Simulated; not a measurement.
# Geometry relaxation, with input and output: TiAl2 (part 1 of 2)

- system: TiAl2 (Cmmm, 6 atoms in the cell)
- method: DFT r2SCAN, scalar-relativistic, plane waves, PAW, no spin polarisation

The structure derives from an entry of the Crystallography Open Database. It belongs to a series of runs on one base structure; here: the database's cell, atoms relaxed. Figures and captions count atoms from 1; the log counts them from 0 in places.

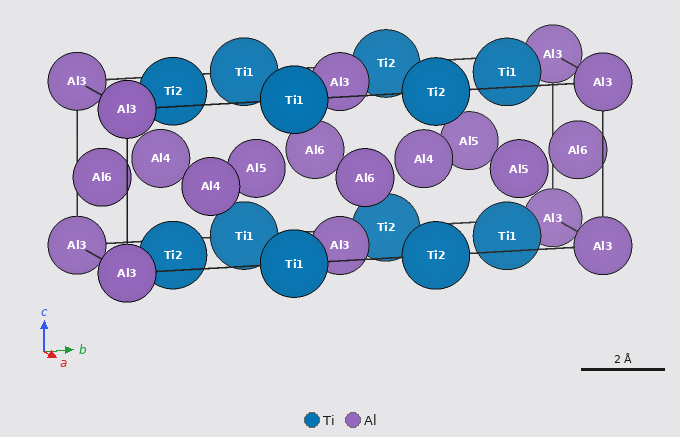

*The input geometry (spheres-only view of the cell 2 times as large as that of the calculation, set on its symmetry axes, seen slightly off an axis; atoms are numbered from 1 in the order of the input).*

**Input file**
```yaml
crystal:
  lattice:
    - [1.97955, -6.0472, 0.0]
    - [1.97955, 6.0472, 0.0]
    - [0.0, 0.0, 4.0315]
  atoms:
    - { symbol: Ti, position: [0.649, 0.351, 0.0] }
    - { symbol: Ti, position: [0.351, 0.649, 0.0] }
    - { symbol: Al, position: [0.0, 0.0, 0.0] }
    - { symbol: Al, position: [0.824, 0.176, 0.5] }
    - { symbol: Al, position: [0.176, 0.824, 0.5] }
    - { symbol: Al, position: [0.5, 0.5, 0.5] }
basis:
  ecutwfc: 500
kpoints:
  mp_grid: { grid: [10, 10, 10] }
hamiltonian:
  xc: r2scan
scf:
  occupations: { method: gaussian, width: 0.1 }
output:
  forces: true
  stress: true
  eigenvalues: true
relax:
  adjacent_minimum: "off"
  f_tol: 0.01
  max_steps: 40
```

Hardware: 1 thread of Intel Xeon @ 2.50GHz (Skylake/Cascade Lake), 192 GiB of memory available, shared host.

Run as:
```bash
dft run input.yaml --threads 1 --pin off --max-ram 2560MiB --backend cpu --events-out ev --progress --plain --runs-dir out
```

**Log**
```
Warning: output.stress: scf.convergence.dr2_threshold = 1e-7 eV (the SCF's general default) is looser than the 6e-10 eV advised for a printed stress (1e-10 eV for each atom of the cell: 6). What an SCF threshold leaves in a stress goes as its square root, and in the free energy as the threshold itself, and one threshold admits the most on a small cell: of the crystals measured, under no hybrid functional and no lock of the moments, on runs that ended without the residual-converged pass, on stresses that held no estimate of that error, the worst erred by over 100 MPa in a component at 1e-7 eV an atom and by under 5 at 1e-10. Every solve of this run answers to scf.convergence.dr2_threshold, and the tensor of one is reported: a single SCF on the reported geometry and on this run's grids (its basis.xc_grid and basis.ecutrho_ratio typed), with scf.convergence.dr2_threshold at 6e-10 eV or tighter, prints it and tightens no other solve. Else set scf.convergence.dr2_threshold to 6e-10 eV or tighter. The threshold is an SCF's pass mark: one that does not reach it within its budget of iterations ends unconverged, or closes short of it on a stop that the run arms, and scf.convergence.dr2_threshold's page says what that costs each kind of run
Engine: dft, x86_64-unknown-linux-gnu
Pseudopotentials: kind: paw
Pseudopotential: Ti, paw, valence charge 12, recommended cutoff 500 eV (meta_gga), Ti.paw
Pseudopotential: Al, paw, valence charge 3, recommended cutoff 500 eV (meta_gga), Al.paw
Functional definition: r2SCAN
  parameter k0 = 0.174
  parameter k1 = 0.065
  parameter a1 = 4.9479
  exchange = r2scan_x(k0 = k0, k1 = k1, a1 = a1)
  correlation = r2scan_c
Crystal: 6 atoms, lattice volume = 96.520 Å³
Basis set: ecut = 500 eV, 2467 PW (Γ), exchange–correlation on 192×192×120 points (64 copies of the dense FFT grid, shifted against one another)
Bands: 24, of which v1, the nominal top of the filled ones, is band 18 counted from 1 (17 counted from 0)
Symmetry: 8 space group operations
Space group: Cmmm (ITA 65), of the structure as read, at distance tolerance 4.6e-5 Å
k-points: 186 of 1000
Non-local potential: Ti, projectors of the file, l = 0: 3, l = 1: 2, l = 2: 3, l = 3: 1
Non-local potential: Al, projectors of the file, l = 0: 2, l = 1: 2, l = 2: 1
PAW form: soft (Blöchl's): semilocal exchange-correlation on the pseudo side does not see the compensation charge
PAW frozen core: Ti, regenerated for the run's functional (the file was generated under x = pbe(κ = 0.804, μ = 0.2195149727645171), c = pbe(β = 0.06672455060314922))
PAW frozen core: Al, regenerated for the run's functional (the file was generated under x = pbe(κ = 0.804, μ = 0.2195149727645171), c = pbe(β = 0.06672455060314922))
PAW one-centre angular grid: Ti, 590 points (default); XC on 160 Gauss nodes
PAW one-centre angular grid: Al, 302 points (default); XC on 160 Gauss nodes
Initial density: superposition of atomic densities (neutral atoms: chi_scale 0, normalization atom), corrected by the library's trained network
Initial wavefunctions: pseudopotential atomic-orbital guess
Functional: x = r2scan, c = r2scan; τ floored in thin density (d = 2e-4 eV/Å³)
SCF iter   1: F=—  HF=-7173.041217 eV  |F-HF|=—  |Δ(HF+E_count)|=         —  Δρ=1.17e-2  dr2=1.48e-1  dr2_τ=4.40e-2  ethr=1.77e-3  ⟨swp⟩=6.2  Hψ=22862  notcnv=0
preconditioner: auto → Kerker (q_TF=auto, 2.315 Å⁻¹)  [metal: Δε(μ)=0.010 eV  Ē_g=5.146 eV  σ=0.100 eV  W_gap=0.05  n_scr=26 (ndim 8)  ℏωp=16.9 eV  f_vac=0.000  D(μ)=2.04/eV (n_scr^D=12)]
SCF iter   2: F=—  HF=-7173.111306 eV  |F-HF|=—  |Δ(HF+E_count)|=   7.01e-2  Δρ=3.83e-3  dr2=1.80e-2  dr2_τ=3.27e-3  ethr=4.11e-4  ⟨swp⟩=2.2  Hψ=9862  notcnv=0  defer=215
SCF iter   3: F=—  HF=-7173.110944 eV  |F-HF|=—  |Δ(HF+E_count)|=   3.62e-4  Δρ=2.19e-3  dr2=4.93e-3  dr2_τ=1.25e-4  ethr=5.01e-5  ⟨swp⟩=2.1  Hψ=5972  notcnv=0  defer=215
SCF iter   4: F=—  HF=-7173.111023 eV  |F-HF|=—  |Δ(HF+E_count)|=   7.89e-5  Δρ=2.67e-4  dr2=7.30e-5  dr2_τ=3.32e-6  ethr=1.37e-5  ⟨swp⟩=2.0  Hψ=6012  notcnv=0  defer=215
SCF iter   5: F=—  HF=-7173.111017 eV  |F-HF|=—  |Δ(HF+E_count)|=   5.28e-6  Δρ=6.54e-5  dr2=5.32e-6  dr2_τ=3.02e-7  ethr=2.03e-7  ⟨swp⟩=2.4  Hψ=6929  notcnv=0  defer=215
SCF iter   6: F=-7173.111019 eV  HF=-7173.111018 eV  |F-HF|=3.63e-7  |Δ(HF+E_count)|=   9.51e-7  Δρ=1.65e-5  dr2=2.66e-7  dr2_τ=1.00e-8  ethr=6.94e-9  ⟨swp⟩=8.9  Hψ=19986  notcnv=0
SCF 1 converged in 6 iterations: F = -7173.111019 eV  dr2 = 2.66e-7
  greatest PAW one-centre occupation: 1.001 electrons in one spin orbital (limit 2), on the Ti atom at site 1 (counted from 0), in its partial waves of l = 1
relax step   1: F+E_penalty+E_count = -7173.11101879 eV  Δ(F+E_penalty+E_count) = +0.000e0 eV  max|allowed force component| = 9.681e-1 eV/Å  Δτ_max = 0.0000 Å  (6 SCF iters, dr2 threshold 2.50e-6 eV, accepted)
Initial density: handed on by an earlier stage of this run
Initial wavefunctions: those handed on with the density
iter 1 solved again at ethr=1.66e-3 eV; its pass at ethr=3.10e-3 eV (dr2=5.97e-1 eV) is discarded
SCF iter   1: F=—  HF=-7172.577145 eV  |F-HF|=—  |Δ(HF+E_count)|=         —  Δρ=1.73e-2  dr2=5.99e-1  dr2_τ=2.76e0  ethr=1.66e-3  ⟨swp⟩=1.0  Hψ=22529  notcnv=0  defer=31
preconditioner: auto → Kerker (q_TF=auto, 2.315 Å⁻¹)  [metal: Δε(μ)=0.010 eV  Ē_g=5.026 eV  σ=0.100 eV  W_gap=0.05  n_scr=26 (ndim 8)  ℏωp=16.9 eV  f_vac=0.000  D(μ)=2.93/eV (n_scr^D=26)]
SCF iter   2: F=—  HF=-7173.188563 eV  |F-HF|=—  |Δ(HF+E_count)|=   6.11e-1  Δρ=9.30e-3  dr2=2.06e-1  dr2_τ=3.05e-3  ethr=1.66e-3  ⟨swp⟩=2.2  Hψ=7666  notcnv=0  defer=44
SCF iter   3: F=—  HF=-7173.155949 eV  |F-HF|=—  |Δ(HF+E_count)|=   3.26e-2  Δρ=4.53e-3  dr2=4.04e-2  dr2_τ=2.56e-3  ethr=5.74e-4  ⟨swp⟩=2.2  Hψ=6700  notcnv=0  defer=67
SCF iter   4: F=—  HF=-7173.149548 eV  |F-HF|=—  |Δ(HF+E_count)|=   6.40e-3  Δρ=1.35e-3  dr2=2.15e-3  dr2_τ=1.38e-4  ethr=1.12e-4  ⟨swp⟩=2.3  Hψ=7231  notcnv=0  defer=200
SCF iter   5: F=—  HF=-7173.149447 eV  |F-HF|=—  |Δ(HF+E_count)|=   1.02e-4  Δρ=6.21e-4  dr2=3.56e-4  dr2_τ=1.31e-5  ethr=5.98e-6  ⟨swp⟩=1.9  Hψ=5404  notcnv=0  defer=199
SCF iter   6: F=—  HF=-7173.149456 eV  |F-HF|=—  |Δ(HF+E_count)|=   9.68e-6  Δρ=1.11e-4  dr2=1.31e-5  dr2_τ=6.03e-7  ethr=1.63e-7  ⟨swp⟩=8.1  Hψ=20826  notcnv=0
SCF iter   7: F=-7173.149465 eV  HF=-7173.149465 eV  |F-HF|=6.41e-7  |Δ(HF+E_count)|=   8.39e-6  Δρ=2.95e-5  dr2=1.38e-6  dr2_τ=2.37e-8  ethr=3.64e-8  ⟨swp⟩=5.4  Hψ=16386  notcnv=0
SCF 2 converged in 7 iterations: F = -7173.149465 eV  dr2 = 1.38e-6
relax step   2: F+E_penalty+E_count = -7173.14946522 eV  Δ(F+E_penalty+E_count) = -3.845e-2 eV  max|allowed force component| = 8.417e-1 eV/Å  Δτ_max = 0.1561 Å  (7 SCF iters, dr2 threshold 5.86e-5 eV, accepted)
iter 1 solved again at ethr=5.24e-4 eV; its pass at ethr=3.10e-3 eV (dr2=1.89e-1 eV) is discarded
SCF iter   1: F=—  HF=-7172.894626 eV  |F-HF|=—  |Δ(HF+E_count)|=         —  Δρ=9.80e-3  dr2=1.90e-1  dr2_τ=6.53e-1  ethr=5.24e-4  ⟨swp⟩=1.0  Hψ=17536  notcnv=0  defer=192
preconditioner: auto → Kerker (q_TF=auto, 2.315 Å⁻¹)  [metal: Δε(μ)=0.006 eV  Ē_g=5.096 eV  σ=0.100 eV  W_gap=0.04  n_scr=26 (ndim 8)  ℏωp=16.9 eV  f_vac=0.000  D(μ)=2.43/eV (n_scr^D=14)]
SCF iter   2: F=—  HF=-7173.214371 eV  |F-HF|=—  |Δ(HF+E_count)|=   3.20e-1  Δρ=4.64e-3  dr2=5.11e-2  dr2_τ=1.15e-3  ethr=5.24e-4  ⟨swp⟩=2.1  Hψ=7796  notcnv=0  defer=192
SCF iter   3: F=—  HF=-7173.207815 eV  |F-HF|=—  |Δ(HF+E_count)|=   6.56e-3  Δρ=2.42e-3  dr2=1.71e-2  dr2_τ=5.42e-4  ethr=1.42e-4  ⟨swp⟩=2.1  Hψ=6240  notcnv=0  defer=192
SCF iter   4: F=—  HF=-7173.205012 eV  |F-HF|=—  |Δ(HF+E_count)|=   2.80e-3  Δρ=4.66e-4  dr2=4.32e-4  dr2_τ=3.43e-5  ethr=4.75e-5  ⟨swp⟩=2.0  Hψ=5664  notcnv=0  defer=204
SCF iter   5: F=—  HF=-7173.204962 eV  |F-HF|=—  |Δ(HF+E_count)|=   5.04e-5  Δρ=2.65e-4  dr2=4.08e-5  dr2_τ=3.49e-6  ethr=1.23e-7  ⟨swp⟩=8.4  Hψ=21531  notcnv=0
SCF iter   6: F=-7173.204978 eV  HF=-7173.204977 eV  |F-HF|=6.13e-7  |Δ(HF+E_count)|=   1.54e-5  Δρ=3.88e-5  dr2=1.87e-6  dr2_τ=6.75e-8  ethr=1.13e-7  ⟨swp⟩=6.1  Hψ=18422  notcnv=0
SCF 3 converged in 6 iterations: F = -7173.204978 eV  dr2 = 1.87e-6
relax step   3: F+E_penalty+E_count = -7173.20497795 eV  Δ(F+E_penalty+E_count) = -5.551e-2 eV  max|allowed force component| = 8.769e-2 eV/Å  Δτ_max = 0.0751 Å  (6 SCF iters, dr2 threshold 4.43e-5 eV, accepted)
SCF iter   1: F=—  HF=-7173.202105 eV  |F-HF|=—  |Δ(HF+E_count)|=         —  Δρ=9.22e-4  dr2=1.32e-3  dr2_τ=6.34e-3  ethr=5.76e-5  ⟨swp⟩=2.2  Hψ=9474  notcnv=0  defer=166
preconditioner: auto → Kerker (q_TF=auto, 2.315 Å⁻¹)  [metal: Δε(μ)=0.005 eV  Ē_g=5.060 eV  σ=0.100 eV  W_gap=0.03  n_scr=26 (ndim 8)  ℏωp=16.9 eV  f_vac=0.000  D(μ)=2.36/eV (n_scr^D=14)]
SCF iter   2: F=—  HF=-7173.205779 eV  |F-HF|=—  |Δ(HF+E_count)|=   3.67e-3  Δρ=4.32e-4  dr2=4.02e-4  dr2_τ=7.34e-6  ethr=3.68e-6  ⟨swp⟩=2.2  Hψ=8764  notcnv=0  defer=157
SCF iter   3: F=—  HF=-7173.205711 eV  |F-HF|=—  |Δ(HF+E_count)|=   6.86e-5  Δρ=1.94e-4  dr2=9.54e-5  dr2_τ=3.53e-6  ethr=1.12e-6  ⟨swp⟩=2.2  Hψ=5446  notcnv=0  defer=157
SCF iter   4: F=—  HF=-7173.205695 eV  |F-HF|=—  |Δ(HF+E_count)|=   1.54e-5  Δρ=5.48e-5  dr2=3.86e-6  dr2_τ=2.99e-7  ethr=2.65e-7  ⟨swp⟩=2.0  Hψ=5542  notcnv=0  defer=157
SCF iter   5: F=-7173.205695 eV  HF=-7173.205695 eV  |F-HF|=1.79e-9  |Δ(HF+E_count)|=   5.05e-7  Δρ=2.73e-5  dr2=4.77e-7  dr2_τ=4.04e-8  ethr=1.33e-9  ⟨swp⟩=6.7  Hψ=18303  notcnv=0
SCF 4 converged in 5 iterations: F = -7173.205695 eV  dr2 = 4.77e-7
relax step   4: F+E_penalty+E_count = -7173.20569486 eV  Δ(F+E_penalty+E_count) = -7.169e-4 eV  max|allowed force component| = 5.499e-3 eV/Å  Δτ_max = 0.0074 Å  (5 SCF iters, dr2 threshold 4.81e-7 eV, accepted)
iter 1 solved again at ethr=1.32e-9 eV; its pass at ethr=3.10e-3 eV (dr2=4.77e-7 eV) is discarded
SCF iter   1: F=—  HF=-7173.205695 eV  |F-HF|=—  |Δ(HF+E_count)|=         —  Δρ=2.73e-5  dr2=4.77e-7  dr2_τ=4.04e-8  ethr=1.32e-9  ⟨swp⟩=1.0  Hψ=13392  notcnv=0
preconditioner: auto → Kerker (q_TF=auto, 2.315 Å⁻¹)  [metal: Δε(μ)=0.010 eV  Ē_g=5.063 eV  σ=0.100 eV  W_gap=0.06  n_scr=26 (ndim 8)  ℏωp=16.9 eV  f_vac=0.000  D(μ)=2.36/eV (n_scr^D=14)]
SCF iter   2: F=—  HF=-7173.205695 eV  |F-HF|=—  |Δ(HF+E_count)|=   7.45e-8  Δρ=1.65e-5  dr2=2.09e-7  dr2_τ=1.44e-8  ethr=1.32e-9  ⟨swp⟩=1.0  Hψ=4253  notcnv=0
SCF iter   3: F=-7173.205695 eV  HF=-7173.205695 eV  |F-HF|=1.74e-8  |Δ(HF+E_count)|=   5.14e-8  Δρ=4.30e-6  dr2=2.54e-8  dr2_τ=1.65e-9  ethr=2.78e-10  ⟨swp⟩=4.7  Hψ=15045  notcnv=0
SCF 5 converged in 3 iterations: F = -7173.205695 eV  dr2 = 2.54e-8
relax step   5: F+E_penalty+E_count = -7173.20569496 eV  Δ(F+E_penalty+E_count) = -1.068e-7 eV  max|allowed force component| = 4.994e-3 eV/Å  Δτ_max = 0.0000 Å  (3 SCF iters, accepted)
iter 1 solved again at ethr=7.08e-11 eV; its pass at ethr=3.10e-3 eV (dr2=2.55e-8 eV) is discarded
SCF iter   1: F=—  HF=-7173.205695 eV  |F-HF|=—  |Δ(HF+E_count)|=         —  Δρ=4.30e-6  dr2=2.54e-8  dr2_τ=1.65e-9  ethr=7.08e-11  ⟨swp⟩=1.0  Hψ=20781  notcnv=0
SCF iter   2: F=-7173.205695 eV  HF=-7173.205695 eV  |F-HF|=4.33e-10  |Δ(HF+E_count)|=   1.68e-9  Δρ=1.69e-6  dr2=3.91e-9  dr2_τ=4.34e-10  ethr=7.04e-11  ⟨swp⟩=3.5  Hψ=12688  notcnv=0
SCF 6 converged in 2 iterations: F = -7173.205695 eV  dr2 = 3.91e-9
```

Time and hardware: the r2SCAN relaxation behind this (6 atoms in its input) needed 4.8 min of wall time on one thread of Intel Xeon Platinum 8259CL (Skylake/Cascade Lake). The machine was shared, and the program was a development build.
